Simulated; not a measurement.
# How the geometry moves the gap of PbSe (Clausthalite)

Wanted: the change of the gap of PbSe (Clausthalite) on relaxing cell and ions.

Method: PBE, HSE06 and G0W0, plane waves, PAW.

**1. Starting point**

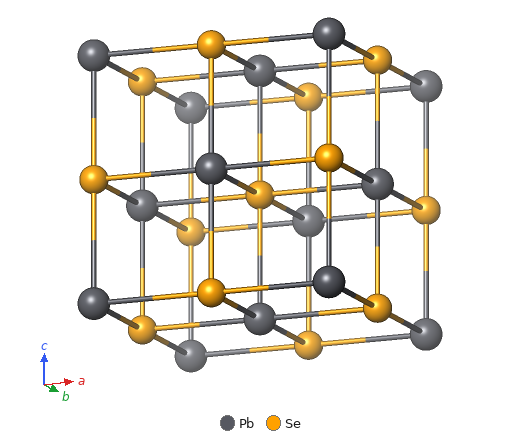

Start, viewed from a free direction; lead dark grey, selenium orange. This picture shows the conventional cell, with its axes. Some periodic images of atoms are drawn too.

The cell and positions come from the Crystallography Open Database and are kept as given unless a step says otherwise. Spin-orbit coupling is left out unless a step names it.

**2. PBE bands at the given cell**

Levels along a band path, at the cheap level, show where the edges lie and whether the meshes to come will hold them.

This step: DFT, PBE, plane waves, PAW; PAW set soft_1.

Contents of input.yaml:

```yaml
crystal:
  lattice:
    - [0.0, 3.06065, 3.06065]
    - [3.06065, 0.0, 3.06065]
    - [3.06065, 3.06065, 0.0]
  atoms:
    - { symbol: Pb, position: [0.0, 0.0, 0.0] }
    - { symbol: Se, position: [0.5, 0.5, 0.5] }
kpoints:
  mp_grid: { grid: [6, 6, 6] }
  band_path:
    path:
      - [[0.0, 0.0, 0.0], [0.5, 0.0, 0.5], [0.625, 0.25, 0.625]]
      - [[0.375, 0.375, 0.75], [0.0, 0.0, 0.0], [0.5, 0.5, 0.5], [0.5, 0.25, 0.75], [0.5, 0.0, 0.5]]
    npoints: 10
hamiltonian:
  xc: pbe
  pseudopotentials: { kind: paw, paw: { folder: soft_1 } }
scf:
  occupations: { method: fermi_dirac, width: 0.02 }
  n_extra_bands: 4
output:
  eigenvalues: true
  write_density: true
  write_potential: true
  elf: true
  volumetric_format: npy
```

Started as:

```
dft run input.yaml --threads 3 --pin off --max-ram 92160MiB --backend cuda --events-out ev --progress --plain --runs-dir out --devices 1 --max-vram 13GiB
```

Numbers of over 12 decimals in the logs are rounded to 6 here.

The log of the run:

```text
scf.n_extra_bands = 4 over 15 filled bands (N_el = 30.0): the run solves 19 bands
GPUs: using 1 of 1 available (devices: 1).
Engine: dft, x86_64-unknown-linux-gnu
Pseudopotentials: kind: paw
Pseudopotential: Pb, paw, valence charge 14, recommended cutoff 420 eV (normal), soft_1/Pb.paw
Pseudopotential: Se, paw, valence charge 16, recommended cutoff 420 eV (normal), soft_1/Se.paw
Functional definition: PBE
  parameter kappa = 0.804
  parameter beta = 0.066725
  exchange = pbe_x(kappa = kappa, mu = beta*pi^2/3)
  correlation = pbe_c(beta = beta)
device memory: the entry about to start is reckoned to put 0.8 GiB on a device that reports 48.5 GiB free (of which the cap on the GPU budget leaves the run 13.0 GiB)
GPU FFT provider: cuFFT
GPU libraries: cuBLAS 13.8.2, cuFFT 12.4.0, cuSOLVER 12.3.4
Crystal: 2 atoms, lattice volume = 57.342 Å³
Basis set: ecut = 420 eV, 1139 PW (Γ)
Bands: 19, of which v1, the nominal top of the filled ones, is band 15 counted from 1 (14 counted from 0)
Symmetry: 48 space group operations
Space group: Fm-3m (ITA 225), of the structure as read, at distance tolerance 3.9e-5 Å
k-points: 16 of 216
Non-local potential: Pb, projectors of the file, l = 0: 2, l = 1: 2, l = 2: 2, l = 3: 1
Non-local potential: Se, projectors of the file, l = 0: 2, l = 1: 2, l = 2: 3, l = 3: 1
PAW form: soft (Blöchl's): semilocal exchange-correlation on the pseudo side does not see the compensation charge
PAW one-centre angular grid: Pb, 590 points (default); XC on 64 Gauss nodes
PAW one-centre angular grid: Se, 590 points (default); XC on 64 Gauss nodes
Initial density: superposition of atomic densities (chi_scale 0.1, normalization cell, long waves kept (reshape's long-wave potential 0.00 eV rms))
Initial wavefunctions: pseudopotential atomic-orbital guess
GPU buffer pool allocated for 27000 grid points (all kernels)
GPU transforms: local potential and band sums: pruned to the plane-wave sphere, on 30×30×30
Functional: x = pbe(κ = 0.804, μ = 0.219515), c = pbe(β = 0.066725)
SCF iter   1: F=—  HF=-17379.122015 eV  |F-HF|=—  |Δ(HF+E_count)|=         —  Δρ=2.11e-2  dr2=4.02e-1  ethr=3.10e-3  ⟨swp⟩=6.8  Hψ=1567  notcnv=0
preconditioner: auto → none  [insulator: Δε(μ)=0.450 eV  Ē_g=15.256 eV  σ=0.020 eV  W_gap=1.00  n_scr=14 (ndim 8)  ℏωp=21.9 eV  f_vac=0.000  D(μ)=0.00/eV (n_scr^D=0)  ε∞_Penn≈3.1]
SCF iter   2: F=—  HF=-17379.054235 eV  |F-HF|=—  |Δ(HF+E_count)|=   6.78e-2  Δρ=1.07e-2  dr2=1.01e-1  ethr=1.34e-3  ⟨swp⟩=2.0  Hψ=493  notcnv=0
SCF iter   3: F=—  HF=-17379.035382 eV  |F-HF|=—  |Δ(HF+E_count)|=   1.89e-2  Δρ=1.23e-3  dr2=7.21e-4  ethr=3.37e-4  ⟨swp⟩=2.6  Hψ=444  notcnv=0
SCF iter   4: F=—  HF=-17379.034985 eV  |F-HF|=—  |Δ(HF+E_count)|=   3.97e-4  Δρ=3.54e-4  dr2=2.28e-5  ethr=2.40e-6  ⟨swp⟩=2.0  Hψ=735  notcnv=0
SCF iter   5: F=—  HF=-17379.035068 eV  |F-HF|=—  |Δ(HF+E_count)|=   8.26e-5  Δρ=8.55e-5  dr2=2.19e-6  ethr=7.61e-8  ⟨swp⟩=2.0  Hψ=545  notcnv=0
SCF iter   6: F=—  HF=-17379.035070 eV  |F-HF|=—  |Δ(HF+E_count)|=   1.97e-6  Δρ=2.45e-5  dr2=1.11e-7  ethr=7.31e-9  ⟨swp⟩=2.0  Hψ=544  notcnv=0
SCF iter   7: F=-17379.035070 eV  HF=-17379.035070 eV  |F-HF|=8.01e-9  |Δ(HF+E_count)|=   5.93e-7  Δρ=3.35e-6  dr2=3.11e-9  ethr=3.33e-10  ⟨swp⟩=3.2  Hψ=1063  notcnv=0
SCF 1 converged in 7 iterations: F = -17379.035070 eV  dr2 = 3.11e-9
[...]
device memory: the entry about to start is reckoned to put 1.1 GiB on a device that reports 46.3 GiB free (of which the cap on the GPU budget leaves the run 13.0 GiB)
NSCF: frozen V_eff on 62 k-points, pencils in batches of 32, up to order 84
SCF converged after 7 iterations
Free energy (F): -17379.035070 eV
Harris-Foulkes:  -17379.035070 eV  (|F-HF|=8.01e-9)
Internal energy: -17379.035063 eV  (E = F + TS)
E sigma→0 (E₀):  -17379.035066 eV
Entropy (-TS):   -0.000008 eV (-0.004 meV/atom)
Fermi energy:    9.102290 eV
--- Per-component energies (eV) ---
  E_band       = -427.306353
  E_kinetic    = 402.966832
  E_local      = -3718.723924  (includes V_loc(G=0)·N_el)
  E_nonlocal   = -49.222934
  E_hartree    = 1810.638041
  E_xc         = -292.071255
  E_vxc        = -229.618958  (∫ρ·V_xc dr)
  E_paw        = -12520.914192  (= ΣΔE_a)
  E_vpaw       = -453.982108  (= ΣTr[D̂ρ^β])
  E_aug_tail   = -0.000372  (compensation charges beyond the density's cutoff)
  E_ewald      = -3011.707258
  E_smearing   = -0.000008  (= −TS)
  E_closure    = 0.000000  (closes the sum)
  Σ components = -17379.035070   (vs F -17379.035070, Δ=0.00e0)
--- Band table (eV; the first three rows and the last of 16) ---
  k-point 0: bands = [... 11 lower, 2.6507, 7.0756, 7.0756, 7.0756, 13.6721, 13.6721, 13.6721, 15.4801]
  k-point 1: bands = [... 11 lower, 1.9935, 7.1483, 7.1483, 7.5270, 12.0901, 12.6210, 12.6210, 15.2814]
  k-point 2: bands = [... 11 lower, 0.7865, 7.3445, 7.3445, 8.2829, 10.3005, 11.2414, 11.2414, 16.0478]
  k-point 15: bands = [... 11 lower, 1.0770, 4.3287, 5.1800, 7.3206, 11.9140, 13.3348, 14.4457, 15.5146]
```

The job ended after 5.1 s (1 × NVIDIA H100 80GB HBM3 (shared by 6 runs) with 3 threads of AMD EPYC 7R13 (Zen 3), shared host; peak memory 0.9 GiB).

The column dr2 measures how far the density is from self-consistency, as an energy; F and HF (Harris–Foulkes) agree once it is small.

Numbers from this step:

* filled bands: 15
* gap: 0.2953 eV
* valence top at: L
* conduction bottom at: L
* least direct gap: 0.2953 eV

The gap is direct, at (0.500, 0.500, 0.500).

**3. The relaxed cell**

Cell and ions were relaxed with PBE; that run is not shown. It left this cell:

Symmetry: Fm-3m, No. 225, cubic system. Conventional cell: a = 6.216 Å, b = 6.216 Å, c = 6.216 Å, α = 90.00°, β = 90.00°, γ = 90.00°. Nearest to Pb lie 6 Se at 3.11 Å. Se has 6 Pb at 3.11 Å nearest. Farther neighbours and most contacts between anions are not listed.

**4. PBE at the relaxed cell**

The cell differs from the one that the last finished run ended in (a 4.328 → 4.395 Å, b 4.328 → 4.395 Å, c 4.328 → 4.395 Å).

input.yaml, the sections that differ from step 2:

```yaml
crystal:
  lattice:
    - [0.0, 3.1079945782, 3.1079945782]
    - [3.1079945782, 0.0, 3.1079945782]
    - [3.1079945782, 3.1079945782, 0.0]
  atoms:
    - { symbol: Pb, position: [0.0, 0.0, 0.0] }
    - { symbol: Se, position: [0.5, 0.5, 0.5] }
output:
  eigenvalues: true
# kpoints, hamiltonian, scf: as in step 2
```

The log of the run:

```text
[...]
GPUs: using 1 of 1 available (devices: 1).
[...]
GPU FFT provider: cuFFT
GPU libraries: cuBLAS 13.8.2, cuFFT 12.4.0, cuSOLVER 12.3.4
Crystal: 2 atoms, lattice volume = 60.044 Å³
Basis set: ecut = 420 eV, 1211 PW (Γ)
Bands: 19, of which v1, the nominal top of the filled ones, is band 15 counted from 1 (14 counted from 0)
[... 1 set-up line as in the run before ...]
[...]
k-points: 16 of 216
[...]
Fermi energy:    8.409239 eV
[...]
--- Band table (eV; the first three rows and the last of 16) ---
  k-point 0: bands = [... 11 lower, 1.8486, 6.5503, 6.5503, 6.5503, 12.8369, 12.8369, 12.8369, 14.8464]
  k-point 1: bands = [... 11 lower, 1.2893, 6.6175, 6.6175, 6.9245, 11.3391, 11.8706, 11.8706, 14.6361]
  k-point 2: bands = [... 11 lower, 0.2298, 6.7988, 6.7988, 7.5970, 9.6057, 10.5711, 10.5711, 15.3513]
  k-point 15: bands = [... 11 lower, 0.4902, 3.9576, 4.7636, 6.7423, 11.1517, 12.6713, 13.5957, 14.6655]
[key lines of the parts left out:]
SCF converged after 7 iterations
Free energy (F): -17379.054368 eV
```

The job ended after 8.8 s (1 × NVIDIA H100 80GB HBM3 (shared by 6 runs) with 3 threads; peak memory 0.9 GiB).

This step gave:

| Property | Result |
| --- | --- |
| gap | 0.4392 eV |
| valence top at | L |
| conduction bottom at | L |
| least direct gap | 0.4392 eV |

The gap is direct, at (0.500, 0.500, 0.500).

**5. HSE06 at the relaxed cell**

The screened hybrid is the usual rung above semilocal functionals: a quarter of exact exchange, cut off beyond a few ångström.

This step: DFT, HSE06, plane waves, PAW; PAW set soft_1.

Contents of input.yaml:

```yaml
crystal:
  lattice:
    - [0.0, 3.1079945782, 3.1079945782]
    - [3.1079945782, 0.0, 3.1079945782]
    - [3.1079945782, 3.1079945782, 0.0]
  atoms:
    - { symbol: Pb, position: [0.0, 0.0, 0.0] }
    - { symbol: Se, position: [0.5, 0.5, 0.5] }
kpoints:
  mp_grid: { grid: [4, 4, 4] }
  band_path:
    path:
      - [0.0, 0.0, 0.0]
      - [0.5, 0.0, 0.5]
      - [0.625, 0.25, 0.625]
      - [0.375, 0.375, 0.75]
      - [0.5, 0.5, 0.5]
      - [0.5, 0.25, 0.75]
    npoints: 1
hamiltonian:
  xc: hse06
  pseudopotentials: { kind: paw, paw: { folder: soft_1 } }
scf:
  occupations: { method: fixed }
  n_extra_bands: 4
output:
  eigenvalues: true
  write_density: true
  write_potential: true
  elf: true
  volumetric_format: npy
```

The log of the run:

```text
[...]
GPUs: using 1 of 1 available (devices: 1).
[...]
davidson cushion auto → on  (no smearing: the cushion is to keep the highest requested band from converging to the state above it; pin scf.eigensolver.cushion to override)
[...]
GPU FFT provider: cuFFT
GPU libraries: cuBLAS 13.8.2, cuFFT 12.4.0, cuSOLVER 12.3.4
Crystal: 2 atoms, lattice volume = 60.044 Å³
Basis set: ecut = 420 eV, 1211 PW (Γ)
[...]
E sigma→0 (E₀):  -17384.018599 eV
Fermi energy:    7.897651 eV
[...]
--- Band table (eV; the first three rows and the last of 8) ---
  k-point 0: bands = [... 11 lower, 1.2186, 5.9741, 5.9741, 5.9741, 13.3117, 13.3117, 13.3117, 15.1954]
  k-point 1: bands = [... 11 lower, -0.1198, 6.1327, 6.1327, 6.8838, 10.6257, 11.4466, 11.4466, 15.1837]
  k-point 2: bands = [... 11 lower, -1.4005, 6.3624, 6.3624, 7.8977, 8.7682, 10.2063, 10.2063, 17.2004]
  k-point 7: bands = [... 11 lower, -0.5568, 3.5412, 3.5412, 7.0779, 10.3902, 13.5706, 13.5706, 16.3863]
[key lines of the parts left out:]
Free energy (F): -17384.018599 eV
```

Wall time 16 s (1 × NVIDIA H100 80GB HBM3 (shared by 6 runs) with 3 threads); peak memory 1.1 GiB.

This step gave:

```yaml
gap: 0.8706 eV
valence_top_at: L
conduction_bottom_at: L
least_direct_gap: 0.8706 eV
```

The gap stands +0.43 eV against PBE.

**6. G0W0 at the relaxed cell**

G0W0 replaces the xc potential by the self-energy, built once from these orbitals. Only a window of levels is corrected, while the sums run over the empty bands that the input names. This step takes PAW set soft_1 files.

This step: G0W0 on PBE, plane waves, PAW; PAW set soft_1.

Contents of input.yaml:

```yaml
crystal:
  lattice:
    - [0.0, 3.1079945782, 3.1079945782]
    - [3.1079945782, 0.0, 3.1079945782]
    - [3.1079945782, 3.1079945782, 0.0]
  atoms:
    - { symbol: Pb, position: [0.0, 0.0, 0.0] }
    - { symbol: Se, position: [0.5, 0.5, 0.5] }
kpoints:
  mp_grid: { grid: [4, 4, 4] }
hamiltonian:
  xc: pbe
  pseudopotentials: { kind: paw, paw: { folder: soft_1 } }
scf:
  occupations: { method: fixed }
gw:
  n_empty_bands: 179
  ecut_chi: 120
  qp_bands: [v2, c2]
  qp_kpoints: band_edges
  screening: { model: contour_deformation }
```

The log of the run:

```text
GPUs: using 1 of 1 available (devices: 1).
[...]
GPU FFT provider: cuFFT
GPU libraries: cuBLAS 13.8.2, cuFFT 12.4.0, cuSOLVER 12.3.4
Crystal: 2 atoms, lattice volume = 60.044 Å³
Basis set: ecut = 420 eV, 1211 PW (Γ)
Bands: 19, of which v1, the nominal top of the filled ones, is band 15 counted from 1 (14 counted from 0)
[... 1 set-up line as in the run before ...]
[...]
k-points: 8 of 64
[...]
5    16      9.6400    -9.3077    -3.4134   -12.6479  0.7347     9.5671     9.5667  root
     5    17     10.4550    -8.8261    -3.6880   -12.4873  0.7324    10.4283    10.4282  root
     7    14      4.3334   -15.4311     3.1286   -11.9260  0.6389     3.9327     3.9569  root
     7    15      7.5165   -17.1451     1.5660   -15.2183  0.7136     7.1350     7.1558  root
     7    16     10.1516    -8.4595    -3.7526   -12.1852  0.7370    10.1248    10.1247  root
     7    17     13.1379    -8.4379    -4.6565   -13.0531  0.6951    13.0968    13.0966  root
[key lines of the parts left out:]
SCF converged after 7 iterations
Free energy (F): -17379.042324 eV
Fermi energy:    8.188771 eV
```

Wall time 15 s (1 × NVIDIA H100 80GB HBM3 (shared by 6 runs) with 3 threads); peak memory 1.1 GiB.

Numbers from this step:

* bands summed: 194
* RPA ε∞ on this mesh (eigenvalues): 45.56, 45.56, 45.56
* plane waves in the screening matrix: 169
* G0W0 gap on the mesh: 0.6235 eV
* k of the valence top: 0, 0, -0.5
* k of the conduction bottom: 0, 0, -0.5
* starting gap on the mesh: 0.4380 eV
* least direct G0W0 gap on the computed points: 0.6235 eV

The gap on the mesh goes from 0.44 eV to 0.62 eV, a correction of +0.19 eV. Between the two edge states, bare exchange in place of the xc potential would open the gap by 4.48 eV, and correlation takes back 4.29 eV.

**7. G0W0 at the given cell**

input.yaml, the sections that differ from step 6:

```yaml
crystal:
  lattice:
    - [0.0, 3.06065, 3.06065]
    - [3.06065, 0.0, 3.06065]
    - [3.06065, 3.06065, 0.0]
  atoms:
    - { symbol: Pb, position: [0.0, 0.0, 0.0] }
    - { symbol: Se, position: [0.5, 0.5, 0.5] }
gw:
  n_empty_bands: 171
  ecut_chi: 120
  qp_bands: [v2, c2]
  qp_kpoints: band_edges
  screening: { model: contour_deformation }
# kpoints, hamiltonian, scf: as in step 6
```

The log of the run:

```text
GPUs: using 1 of 1 available (devices: 1).
[...]
GPU FFT provider: cuFFT
GPU libraries: cuBLAS 13.8.2, cuFFT 12.4.0, cuSOLVER 12.3.4
Crystal: 2 atoms, lattice volume = 57.342 Å³
Basis set: ecut = 420 eV, 1139 PW (Γ)
Bands: 19, of which v1, the nominal top of the filled ones, is band 15 counted from 1 (14 counted from 0)
[... 1 set-up line as in the run before ...]
[...]
k-points: 8 of 64
[...]
5    16     10.3407    -9.5875    -3.4413   -12.9489  0.7390    10.2612    10.2608  root
     5    17     11.1384    -9.0292    -3.7053   -12.6959  0.7261    11.1001    11.0998  root
     7    14      4.7249   -15.6342     3.2049   -12.0609  0.6394     4.3363     4.3564  root
     7    15      8.1583   -17.3082     1.5329   -15.4367  0.7104     7.8022     7.8196  root
     7    16     10.8488    -8.6563    -3.7822   -12.4022  0.7310    10.8127    10.8125  root
     7    17     13.9029    -8.2665    -4.7014   -12.9111  0.6922    13.8463    13.8460  root
[key lines of the parts left out:]
SCF converged after 7 iterations
Free energy (F): -17379.022192 eV
Fermi energy:    8.952970 eV
```

Run time: 14 s. Hardware: 1 × NVIDIA H100 80GB HBM3 (shared by 6 runs) with 3 threads; peak memory 1.1 GiB.

This step gave:

- bands summed: 186
- RPA ε∞ on this mesh (eigenvalues): 108.0, 108.0, 108.0
- plane waves in the screening matrix: 169
- G0W0 gap on the mesh: 0.4340 eV
- k of the valence top: 0, 0, -0.5
- k of the conduction bottom: 0, 0, -0.5
- starting gap on the mesh: 0.2946 eV
- least direct G0W0 gap on the computed points: 0.4340 eV

The gap on the mesh goes from 0.29 eV to 0.43 eV, a correction of +0.14 eV. Between the two edge states, bare exchange in place of the xc potential would open the gap by 4.38 eV, and correlation takes back 4.24 eV.

**8. Together**

G0W0 rows are gaps on the mesh, lowered by the amount that the mesh misses the start's edges, a rough step that assumes the same correction there.

```csv
level,given cell (eV),relaxed cell (eV),change (eV)
PBE,0.30,0.44,+0.14
HSE06,-,0.87,-
G0W0@PBE,0.43,0.62,+0.19
```

**9. Results**

```
volume change          : +4.7 %
PBE, given cell        : 0.30 eV
PBE, relaxed cell      : 0.44 eV
HSE06, relaxed cell    : 0.87 eV
G0W0@PBE, relaxed cell : 0.62 eV
G0W0@PBE, given cell   : 0.43 eV
known limits           : not at the basis limit; model gap, bands may invert with spin-orbit coupling; screening runs away on this mesh; no spin-orbit coupling; coarse k mesh
```

Relaxation changes the volume by +4.7 % and the gap by +0.14 eV (PBE) and +0.19 eV (G0W0@PBE). Bands and cutoff are finite, so the gap is not at the basis limit. The miss can reach some tenths of an eV and take either sign; the mesh is an error of its own. The 4×4×4 mesh is coarse for this cell (its supercell is 17 Å along the shortest edge). The RPA ε∞ on it, from the PBE start, is 108.04; such meshes misread the long-range screening, most where the gap is narrow. Where an edge is built on 6p states of lead, bismuth or thallium, scalar-relativistic gaps usually stand too wide, by a few tenths to over one eV. With atoms this heavy and so narrow a gap, spin-orbit coupling can invert the bands. These scalar-relativistic gaps are then model values, not to be set against experiment, and a spin-orbit change taken from DFT can't simply be added. On this mesh the RPA ε∞ passes 90, more than nearly any semiconductor shows; a coarse mesh does this where one point with a narrow direct gap carries much weight. The screening is then too strong, and the G0W0 gap should not be taken as the material's.

[Paths, hosts, dates, memory and timing lines, banners, echoed tables and standing remarks are left out of the program output.]

[Logs are printed without paths, hosts, clocks, repeated set-up lines and the standing remarks that a program may print on its own settings, such as how far it seeks lower states.]

[Runs of the session that timed out or met a known fault of the program may be left out.]

[Cells called generated may have been cut or substituted from an entry of the Crystallography Open Database or the Materials Project.]

[Hosts, paths, dates, database ids (printed as entryN), source tags and the programs' standing remarks are cut or masked in the printed files.]
